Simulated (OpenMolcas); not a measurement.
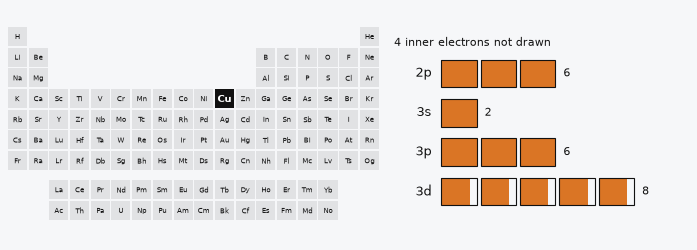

*Left, the place of copper in the periodic table; right, the outer shells of the leading configuration of the lowest level: a box for each of the 2l + 1 orbitals, shaded by the share of the shell that is filled, with the electron count at the right.*

# Multiconfigurational calculation, with input and output: Cu³⁺

- system: Cu³⁺, among 6 point charges of −1 e at 1.86 Å, trigonal antiprism (D3d), axial distortion 0.96, whose field is part of the energies.
- method: state-averaged CASSCF, active space 8 electrons in the shell 3d, basis ANO-RCC-VDZP, DKH2 scalar Hamiltonian, spin-orbit coupling by RASSI with atomic mean-field integrals (OpenMolcas)

Summary:

| quantity | value |
| --- | --- |
| outcome | converged |
| energy of the lowest spin-free term | −1656.04559 hartree |
| energy of the lowest spin-orbit level | −1656.04902 hartree |
| largest spread among components of a term | 0.0 cm⁻¹ |
| hardware | 1 CPU thread, shared host |
| wall time | 4.8 s |

Remarks:

Without dynamic correlation the splittings between terms come out too large, often by 20 to 50 %. Caveats: point charges lack covalency, field too small at true ligand charges.

The input:
```
&GATEWAY
Coord
1

Cu 0.0 0.0 0.0
Basis=ANO-RCC-VDZP
Group=XYZ
NoMove
AngMom=0.0 0.0 0.0
AMFI
XField
3 Angstrom 0
0.000000 1.476549 1.131106 -1.000000
1.278729 -0.738275 1.131106 -1.000000
1.278729 0.738275 -1.131106 -1.000000
&SEWARD
&RASSCF
FileOrb=start.orb
Symmetry=1
Spin=3
nActEl=8 0 0
Inactive=3 6
Ras2=5 0
CIRoot=10 10 1
SDav=10
CIMx=300
Iter=120 100
PrWF=0.3
OrbListing=Nothing
MaxOrb=0
>>> COPY $Project.JobIph JOB001
&RASSCF
FileOrb=start.orb
Symmetry=1
Spin=1
nActEl=8 0 0
Inactive=3 6
Ras2=5 0
CIRoot=15 15 1
SDav=15
CIMx=300
Iter=120 100
PrWF=0.3
OrbListing=Nothing
MaxOrb=0
>>> COPY $Project.JobIph JOB002
&RASSI
NrOfJobIphs=2 10 15
1 2 3 4 5 6 7 8 9 10
1 2 3 4 5 6 7 8 9 10 11 12 13 14 15
IphNames
JOB001
JOB002
EJob
SpinOrbit
DIPRint=1.0
SOCoupling=1000.0
Subsets=2
Property=9
'ANGMOM' 1 'ANGMOM' 2 'ANGMOM' 3 'MLTPL  1' 1 'MLTPL  1' 2 'MLTPL  1' 3
'AMFI' 1 'AMFI' 2 'AMFI' 3
SOProperty=3
'ANGMOM' 1 'ANGMOM' 2 'ANGMOM' 3
```

The file start.orb holds starting orbitals from an earlier step. A driver script formed the levels outside the program, from RASSI's spin-orbit matrix and the active-space energies, averaged over the components of each term or state.

Run as:
```bash
OMP_NUM_THREADS=1 MOLCAS_MEM=1689 MOLCAS_PROJECT=a pymolcas a.inp > a.log  # once for each step of the input, in one work folder
```

Log (extracts):
```
--- SEWARD ---
Basis set label: CU.ANO-RCC...5S4P2D1F.

      Electronic valence basis set:
      ------------------
      Associated Effective Charge  29.000000 au
      Associated Actual Charge     29.000000 au
      Nuclear Model: Point charge

      Shell  nPrim  nBasis  Cartesian Spherical Contaminant
         s      21       5        X
         p      15       4        X
         d      10       2                 X
         f       6       1                 X
                  Relativistic Douglas-Kroll-Hess integrals:
                    - DKH order of Hamiltonian: 2
                    - DKH order of Properties : 0
                  Atomic mean-field integrals
--- RASSCF ---
Wave function specifications:
      -----------------------------

      Number of closed shell electrons          18
      Number of electrons in active shells       8
      Max number of holes in RAS1 space          0
      Max nr of electrons in RAS3 space          0
      Number of inactive orbitals                9
      Number of active orbitals                  5
      Number of secondary orbitals              20
      Spin quantum number                      1.0
      State symmetry                             1
Orbital specifications:
      -----------------------

      Symmetry species                           1   2
                                                ag  au
      Frozen orbitals                            0   0
      Inactive orbitals                          3   6
      Active orbitals                            5   0
      RAS1 orbitals                              0   0
      RAS2 orbitals                              5   0
      RAS3 orbitals                              0   0
      Secondary orbitals                         7  13
      Deleted orbitals                           0   0
      Number of basis functions                 15  19
      Number of CSFs                            10
      Number of root(s) required                10
      Iter CI   SX   CI       RASSCF       Energy    max ROT     max BLB   max BLB  Level Ln srch  Step   QN
          iter iter root      energy       change     param      element    value   shift minimum  type update
 Nr of preliminary CI iterations:   1
      Total energies have been shifted. Add                -1000.00 au
        1   1    6    0  -655.59261812    0.00E+00   1.48E-01*   5  12 1  7.51E-01*  0.00   0.00    SX    NO
        2   1    6    0  -655.89634138   -3.04E-01* -8.05E-02    4  10 2  4.85E-01*  0.00   0.00    SX    NO
        3   1    5    0  -655.94188102   -4.55E-02* -6.55E-02    6  12 2 -2.87E-01*  0.00   0.00    SX    NO
        4   1    6    0  -655.96886656   -2.70E-02* -5.13E-02    4  10 2  2.33E-01*  0.00   0.00    SX    NO
        5   1    5    0  -655.98015822   -1.13E-02* -2.09E-02    6  12 2 -1.85E-01*  0.00   0.55    LS   YES
        6   1    5    0  -656.00455615   -2.44E-02* -2.62E-03    5  12 1  1.71E-02*  0.00   1.11    QN   YES
        7   1    4    0  -656.00479258   -2.36E-04* -7.06E-05    4  10 2  1.16E-03*  0.00   0.97    QN   YES
        8   1    3    0  -656.00479304   -4.60E-07* -7.22E-06    4  10 2  9.37E-05   0.00   1.05    QN   YES
        9   1    3    0  -656.00479304   -3.93E-09  -1.35E-06    5  12 1  5.92E-06   0.00   1.09    QN   YES
      Convergence after  9 iterations
       10   1    3    0  -656.00479304   -4.07E-11  -1.35E-06    6  12 2 -4.46E-07   0.00   1.09    QN   YES
      Natural orbitals and occupation numbers for root  1
      sym 1:   1.996581   1.003419   2.000000   1.003419   1.996581
      Natural orbitals and occupation numbers for root  2
      sym 1:   1.747521   1.747521   1.252479   1.252479   2.000000
      Natural orbitals and occupation numbers for root  3
      sym 1:   1.747523   2.000000   1.252477   1.747523   1.252477
::    RASSCF root number  1 Total energy:  -1656.04558783
::    RASSCF root number  2 Total energy:  -1656.03723116
::    RASSCF root number  3 Total energy:  -1656.03723115
::    RASSCF root number  4 Total energy:  -1656.03560004
::    RASSCF root number  5 Total energy:  -1656.02988809
::    RASSCF root number  6 Total energy:  -1656.02953699
::    RASSCF root number  7 Total energy:  -1656.02953699
::    RASSCF root number  8 Total energy:  -1655.93610451
::    RASSCF root number  9 Total energy:  -1655.93610449
::    RASSCF root number 10 Total energy:  -1655.93110915
--- RASSCF ---
Wave function specifications:
      -----------------------------

      Number of closed shell electrons          18
      Number of electrons in active shells       8
      Max number of holes in RAS1 space          0
      Max nr of electrons in RAS3 space          0
      Number of inactive orbitals                9
      Number of active orbitals                  5
      Number of secondary orbitals              20
      Spin quantum number                      0.0
      State symmetry                             1
Orbital specifications:
      -----------------------

      Symmetry species                           1   2
                                                ag  au
      Frozen orbitals                            0   0
      Inactive orbitals                          3   6
      Active orbitals                            5   0
      RAS1 orbitals                              0   0
      RAS2 orbitals                              5   0
      RAS3 orbitals                              0   0
      Secondary orbitals                         7  13
      Deleted orbitals                           0   0
      Number of basis functions                 15  19
      Number of CSFs                            15
      Number of root(s) required                15
      Iter CI   SX   CI       RASSCF       Energy    max ROT     max BLB   max BLB  Level Ln srch  Step   QN
          iter iter root      energy       change     param      element    value   shift minimum  type update
 Nr of preliminary CI iterations:   1
      Total energies have been shifted. Add                -1000.00 au
        1   1    4    0  -655.90809842    0.00E+00  -3.25E-03    4  11 1 -1.25E-02*  0.00   0.00    SX    NO
        2   1    5    0  -655.90817621   -7.78E-05*  2.07E-03    6  12 2 -1.10E-02*  0.00   0.00    SX    NO
        3   1    5    0  -655.90819551   -1.93E-05*  1.85E-03    6  12 2  7.76E-03*  0.00   0.00    SX    NO
        4   1    5    0  -655.90820838   -1.29E-05* -1.55E-03    6  12 2 -6.80E-03*  0.00   0.00    SX    NO
        5   1    5    0  -655.90821769   -9.31E-06* -7.08E-04    6  12 2  5.72E-03*  0.00   0.54    LS   YES
        6   1    3    0  -655.90824117   -2.35E-05* -3.42E-06    4  11 1 -2.07E-05   0.00   1.00    QN   YES
        7   1    2    0  -655.90824117   -4.02E-10   1.98E-07    6  12 2 -2.43E-06   0.00   1.05    QN   YES
      Convergence after  7 iterations
        8   1    2    0  -655.90824117   -4.55E-13   1.98E-07    6  12 2 -2.65E-07   0.00   1.05    QN   YES
      Natural orbitals and occupation numbers for root  1
      sym 1:   1.285704   2.000000   1.285703   1.714260   1.714333
      Natural orbitals and occupation numbers for root  2
      sym 1:   1.284025   1.952142   1.287960   1.848448   1.627425
      Natural orbitals and occupation numbers for root  3
      sym 1:   1.525210   1.474787   1.525216   1.474786   2.000000
::    RASSCF root number  1 Total energy:  -1655.95619628
::    RASSCF root number  2 Total energy:  -1655.95619627
::    RASSCF root number  3 Total energy:  -1655.95108830
::    RASSCF root number  4 Total energy:  -1655.95108829
::    RASSCF root number  5 Total energy:  -1655.94914498
::    RASSCF root number  6 Total energy:  -1655.90933144
::    RASSCF root number  7 Total energy:  -1655.90828618
::    RASSCF root number  8 Total energy:  -1655.90828616
::    RASSCF root number  9 Total energy:  -1655.90592741
::    RASSCF root number 10 Total energy:  -1655.90573537
::    RASSCF root number 11 Total energy:  -1655.90573537
::    RASSCF root number 12 Total energy:  -1655.90373321
::    RASSCF root number 13 Total energy:  -1655.89887418
::    RASSCF root number 14 Total energy:  -1655.89887418
::    RASSCF root number 15 Total energy:  -1655.71511994
--- RASSI ---
SPIN-FREE ENERGIES:
  (Shifted by EMIN (a.u.) =      -1656.0455878336)

 SF State       Relative EMIN(au)   Rel lowest level(eV)    D:o, cm**(-1)      L_eff

     1             0.0000000000        0.0000000000              0.0000         3.0
     2             0.0083566777        0.2273967859           1834.0788         3.0
     3             0.0083566807        0.2273968661           1834.0794         3.0
     4             0.0099877958        0.2717817705           2192.0678         3.0
     5             0.0156997392        0.4272116672           3445.6945         3.0
     6             0.0160508456        0.4367657578           3522.7534         3.0
     7             0.0160508476        0.4367658129           3522.7539         3.0
    11             0.0893915581        2.4324682140          19619.1793         2.1
    12             0.0893915602        2.4324682708          19619.1797         2.1
    13             0.0944995357        2.5714633648          20740.2508         2.0
    14             0.0944995403        2.5714634921          20740.2518         2.0
    15             0.0964428577        2.6243438522          21166.7606         2.0
     8             0.1094833233        2.9791929983          24028.8120         1.0
     9             0.1094833449        2.9791935851          24028.8168         1.0
    10             0.1144786818        3.1151236273          25125.1665         1.0
    16             0.1362563916        3.7077253005          29904.8213         4.0
    17             0.1373016577        3.7361684395          30134.2307         4.0
    18             0.1373016742        3.7361688885          30134.2343         4.0
    19             0.1396604279        3.8003538480          30651.9209         4.0
    20             0.1398524638        3.8055794095          30694.0679         4.0
    21             0.1398524681        3.8055795280          30694.0689         4.0
    22             0.1418546279        3.8600610718          31133.4922         4.0
    23             0.1467136530        3.9922818807          32199.9249         4.0
    24             0.1467136543        3.9922819156          32199.9252         4.0
    25             0.3304678929        8.9924894748          72529.3190         0.0
     Dipole printing threshold changed to   1.00000000E+00
Eigenvalues of complex Hamiltonian:
   -----------------------------------
  (Shifted by EMIN (a.u.) =      -1656.0455878336)

 SO State       Relative EMIN(au)   Rel lowest level(eV)    D:o, cm**(-1)     J-value

     1            -0.0034317976        0.0000000000              0.0000         3.6
     2            -0.0030980051        0.0090829554             73.2590         3.0
     3            -0.0030980039        0.0090829897             73.2593         3.0
     4             0.0040453382        0.2034632306           1641.0416         3.3
     5             0.0040453416        0.2034633212           1641.0424         3.3
     6             0.0051366452        0.2331592058           1880.5558         2.9
     7             0.0051366504        0.2331593474           1880.5570         2.9
     8             0.0058931152        0.2537438028           2046.5818         2.8
     9             0.0093422530        0.3475996239           2803.5800         3.1
    10             0.0108549211        0.3887614198           3135.5723         2.4
    11             0.0108549213        0.3887614250           3135.5724         2.4
    12             0.0109950954        0.3925757565           3166.3370         2.5
    13             0.0110839146        0.3949926499           3185.8306         2.0
    14             0.0150993338        0.5042577740           4067.1132         2.6
    15             0.0150993346        0.5042577956           4067.1134         2.6
    16             0.0152176641        0.5074777049           4093.0837         2.0
    17             0.0201537301        0.6417949046           5176.4250         1.8
    18             0.0209218298        0.6626959613           5345.0034         1.9
    19             0.0209218302        0.6626959715           5345.0035         1.9
    20             0.0220310230        0.6928786446           5588.4432         1.6
    21             0.0220310249        0.6928786977           5588.4436         1.6
    22             0.0882981228        2.4960982938          20132.3905         1.5
    23             0.0882981249        2.4960983510          20132.3909         1.5
    24             0.0925455571        2.6116768688          21064.5945         1.5
    25             0.0925455622        2.6116770074          21064.5957         1.5
    26             0.0944278986        2.6628979914          21477.7208         2.0
    27             0.1094562492        3.0718402430          24776.0624         1.1
    28             0.1094562514        3.0718403025          24776.0629         1.1
    29             0.1104853747        3.0998441762          25001.9294         1.5
    30             0.1104853920        3.0998446446          25001.9332         1.5
    31             0.1116329247        3.1310706020          25253.7875         1.0
    32             0.1117047324        3.1330245882          25269.5475         1.6
    33             0.1156066353        3.2392007759          26125.9162         1.0
    34             0.1156066369        3.2392008193          26125.9165         1.0
    35             0.1164309793        3.2616323181          26306.8388         1.0
    36             0.1364030609        3.8051003462          30690.2040         3.6
    37             0.1374471025        3.8335101637          30919.3447         3.7
    38             0.1374471190        3.8335106135          30919.3483         3.7
    39             0.1398002843        3.8975435034          31435.8084         2.9
    40             0.1400228054        3.9035986116          31484.6461         3.6
    41             0.1400228097        3.9035987288          31484.6471         3.6
Weights of the five most important spin-orbit-free states for each spin-orbit state.

 SO State  Total energy (au)           Spin-free states, spin, and weights
 -------------------------------------------------------------------------------------------------------
    1        -0.003432       1 1.0  0.7833    2 1.0  0.1046    3 1.0  0.1046    5 1.0  0.0046    6 1.0  0.0010
    2        -0.003098       1 1.0  0.7944    2 1.0  0.1304    4 1.0  0.0662    6 1.0  0.0043    7 1.0  0.0033
    3        -0.003098       1 1.0  0.7944    3 1.0  0.1304    4 1.0  0.0662    7 1.0  0.0043    6 1.0  0.0033
    4         0.004045       3 1.0  0.4073    2 1.0  0.2749    7 1.0  0.1388    4 1.0  0.1330    6 1.0  0.0236
    5         0.004045       2 1.0  0.4073    3 1.0  0.2749    6 1.0  0.1388    4 1.0  0.1330    7 1.0  0.0236
    6         0.005137       2 1.0  0.3823    4 1.0  0.2452    5 1.0  0.1799    3 1.0  0.1235    6 1.0  0.0592
    7         0.005137       3 1.0  0.3823    4 1.0  0.2452    5 1.0  0.1799    2 1.0  0.1235    7 1.0  0.0592
    8         0.005893       4 1.0  0.4181    2 1.0  0.1502    3 1.0  0.1502    6 1.0  0.1403    7 1.0  0.1403
    9         0.009342       5 1.0  0.3353    7 1.0  0.3317    6 1.0  0.3317   16 0.0  0.0010   22 0.0  0.0002
   10         0.010855       2 1.0  0.3261    4 1.0  0.3171    1 1.0  0.1865    5 1.0  0.0629    6 1.0  0.0600
   11         0.010855       3 1.0  0.3261    4 1.0  0.3171    1 1.0  0.1865    5 1.0  0.0629    7 1.0  0.0600
   12         0.010995       2 1.0  0.3283    3 1.0  0.3283    4 1.0  0.3224    7 1.0  0.0105    6 1.0  0.0105
```

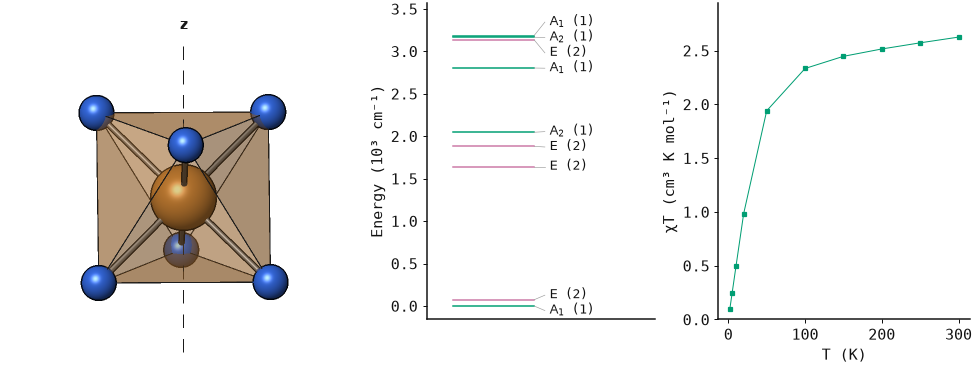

*Cu³⁺ (3d⁸) among 6 point charges of −1 e at 1.86 Å, arranged as: trigonal antiprism (D3d), axial distortion 0.96, with its levels and susceptibility. Labels give the representation in O, Td, D4 or D3 as the site allows (double group for half-integer spin) where it could be assigned and, in brackets, the degeneracy; spin-free states, where drawn, share the zero of the spin-orbit levels. Powder susceptibility by Van Vleck's formula.*

The ground level is A₁, non-degenerate, 100 % from states of spin multiplicity 3. The next level lies at 73 cm⁻¹ (E). χT is 0.0990 cm³ K mol⁻¹ at 2 K and 2.63 at 300 K, an effective moment of 4.58 μB.
